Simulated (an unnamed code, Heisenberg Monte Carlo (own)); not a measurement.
## MnTlCl3: the spin model worked by hand

Task: from a short table of exchange couplings for MnTlCl3, derive the molecular field and what follows from it.

Method: PBEsol with U = 4 eV on Mn d; plane-wave spin-polarised DFT, collinear, PAW, exchange couplings from one run's states; PAW set soft_1, in the unnamed code.

In doubt: couplings from runs with rigid moments are approximate, which bears on exchange couplings and what follows from them.

## 1. Starting point

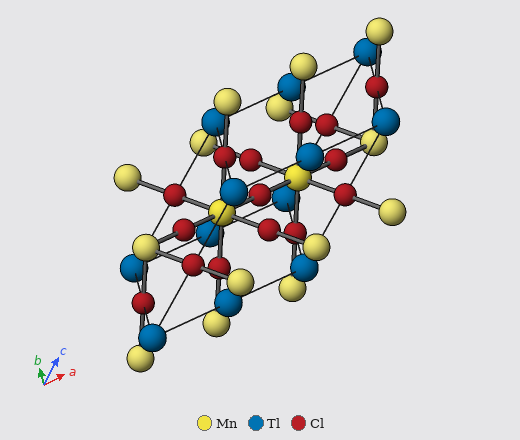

The starting structure, seen from a free direction (manganese yellow, thallium blue, chlorine red). Some periodic images of atoms are drawn too.

## 2. Given

The input, input.yaml:

```yaml
crystal:
  lattice:
    - [10.138546, 0.0, 0.0]
    - [5.069273, 5.069273, 0.0]
    - [5.069273, 0.0, 5.069273]
  atoms:
    - { symbol: Mn, position: [0.75, 0.5, 0.5], spin: 4.4 }
    - { symbol: Mn, position: [0.25, 0.5, 0.5], spin: -4.4 }
    - { symbol: Tl, position: [0.0, 0.0, 0.0] }
    - { symbol: Tl, position: [0.5, 0.0, 0.0] }
    - { symbol: Cl, position: [0.5, 0.5, 0.5] }
    - { symbol: Cl, position: [0.0, 0.5, 0.5] }
    - { symbol: Cl, position: [0.0, 0.5, 0.0] }
    - { symbol: Cl, position: [0.5, 0.5, 0.0] }
    - { symbol: Cl, position: [0.0, 0.0, 0.5] }
    - { symbol: Cl, position: [0.5, 0.0, 0.5] }
magnetization:
  spin_polarized: true
kpoints:
  mp_grid: { grid: [3, 6, 6] }
  band_path:
    path:
      - [0.0, 0.0, 0.0]
      - [0.0, 0.5, 0.0]
      - [0.25, 0.625, 0.25]
      - [0.75, 0.75, 0.375]
      - [0.0, 0.0, 0.0]
      - [0.5, 0.5, 0.5]
      - [0.5, 0.75, 0.25]
    npoints: 11
hamiltonian:
  xc: pbesol
  hubbard:
    sites: [{ species: Mn, l: d, u_eff: 4.0, starting_ns: occupation_matrices }]
  pseudopotentials: { kind: paw, paw: { folder: soft_1 }, xc_functional: pbe }
scf:
  occupations: { method: fermi_dirac, width: 0.05 }
  lower_state_search: "off"
output:
  write_bands: true
  eigenstates:
    nscf_kmesh: { grid: [3, 6, 6] }
    top_band: c98
    exchange_couplings: { magnetic: [{ species: Mn }] }
checkpoint:
  read: ground.run
```

Command:

```console
dft run input.yaml --threads 4 --pin off --max-ram 8192MiB --backend cpu --events-out ev --progress --plain --runs-dir out
```

Numbers of over 12 decimals in the logs are rounded to 6 here.

The log of the run:

```text
[...]
k-point 0 ↑: bands = [... 45 lower, 3.3342, 3.4581, 3.4581, 3.4581, 7.5973, 8.4429, 8.4429, 8.4429, ... 12 higher]
  k-point 1 ↑: bands = [... 45 lower, 3.3016, 3.3262, 3.3325, 3.4597, 7.9645, 8.4458, 8.4553, 8.4553, ... 12 higher]
  k-point 2 ↑: bands = [... 45 lower, 2.9565, 3.1359, 3.3291, 3.4628, 7.9626, 8.1015, 8.4506, 8.5250, ... 12 higher]
  k-point 9 ↓: bands = [... 45 lower, 3.0545, 3.1980, 3.3340, 3.4886, 7.9630, 8.1137, 8.4148, 8.5482, ... 12 higher]
Occupation matrices written to <dir>
[key lines of the parts left out:]
SCF converged after 11 iterations
Magnetization: 0.0000 μB (49.0000 up, 49.0000 down)
Free energy (F): -36706.046553 eV
Fermi energy:    5.593160 eV
```

Run time: 2.5 min. Hardware: 4 threads of Arm Neoverse V1, shared host; peak memory 2.4 GiB.

This run about the antiferromagnetic state, at constrained moments, gave the couplings below. The convention is E = −Σ J_ij e_i·e_j over ordered pairs of unit vectors, so every pair counts twice and J > 0 favours parallel moments. The Mn atoms that carry the moments see the same couplings, so one of them stands for all; s is +1 for neighbours whose moment is parallel in this state and −1 for opposed ones.

| distance (Å) | neighbours z | s | J (meV) |
| --- | --- | --- | --- |
| 5.07 | 6 | -1 | -1.68 |
| 7.17 | 12 | +1 | -0.103 |

Shells beyond 7.17 Å are left out: from this cut on the running sum stays, over the next shells, within 2.5 % of the sum out to 10.1 Å, so closeness to the program's value is partly built in; the exercise shows the formula.

## 3. Mean-field temperature

In mean field each spin sees h = 2 J₀ m along its own direction, with J₀ = Σ z s J (the 2 comes from counting each pair twice). For classical unit spins m = coth x − 1/x with x = h/k_BT, which is x/3 for small x, so order sets in at k_BT = 2 J₀/3.

| distance (Å) | z × s × J | term (meV) | running J₀ (meV) | 2 J₀/3k_B (K) |
| --- | --- | --- | --- | --- |
| 5.07 | 6 × (-1) × (-1.68) | 10.1 | 10.1 | 78.0 |
| 7.17 | 12 × (+1) × (-0.103) | -1.24 | 8.84 | 68.4 |

With k_B = 0.08617 meV/K: T = 2 × 8.844 / (3 × 0.08617) = 68.4 K. The program, summing all shells, gives 69.3 K.

## 4. A check against total energies

The energy of a collinear order is −Σ z s J a spin, with the signs s of that order. Summed by program over every pair out to 10.1 Å, against the free energies of self-consistent runs at a smearing of 0.05 eV (meV a magnetic atom, above «antiferro q=(1/2,1/2,1/2) +−»; q in fractions of the reciprocal vectors of the smallest cell):

| typed order | from the couplings | self-consistent | largest moment (μB) |
| --- | --- | --- | --- |
| antiferro q=(0,1/2,1/2) +− | 5.17 | 6.31 | 4.46 |
| antiferro q=(0,0,1/2) +− | 11.8 | 15.1 | 4.48 |
| ferro + | 20.3 | 26.9 | 4.49 |

## 5. Outcome

| Quantity | Value |
| --- | --- |
| J₀ from the table | 8.84 meV |
| mean-field temperature by hand | 68.4 K |
| mean-field temperature of the program | 69.3 K |

The table gives J₀ = 8.84 meV and a mean-field temperature of 68.4 K, 1.2 % from the program's value. Summed by distance, the neighbours at 5.07 Å support the order most, with 10.1 meV. The negative terms, 1 of 2, work against the order and lower J₀ by 1.24 meV together. The couplings miss the energies of the other orders by up to 25 %; leaving out the last 1 Å of pairs moves the sums by under 0.01 meV. Fluctuations lower the estimate: 42.8 K by Tyablikov, 44.6 K by Monte Carlo (own code), smoothed heat-capacity peak and 48.7 K by its susceptibility peak, against 69.3 K in mean field.

Caveats: In sibling runs with other settings (the kind of rotation, the Hubbard U and strain; 1 of 12 at rigid moments) the mean-field temperature, where this order stays the lowest by its couplings, runs from 11.4 to 281 K. This exercise is set only for crystals whose listed pairs give the program's mean-field value within 4 %, so that agreement is no test of the method. Temperatures are for classical spins of fixed length. The cell is a computed entry of a database, at its computed volume; whether it is the phase that this substance takes at low temperature was not checked, so the results belong to this structure alone. The program's own search for lower states was off in the run that this rests on.

[Logs and program files are shortened in this print: banners, set-up blocks, solver, clock and traceback lines can be left out without a mark of their own.]

[Logs are printed without paths, hosts, clocks, repeated set-up lines and the standing remarks that a program may print on its own settings, such as how far it seeks lower states.]

[Hosts, paths, dates, database ids (printed as entryN), source tags and the programs' standing remarks are cut or masked in the printed files.]

[Where a cell is said to come from a database of computed structures, the database is the Materials Project.]
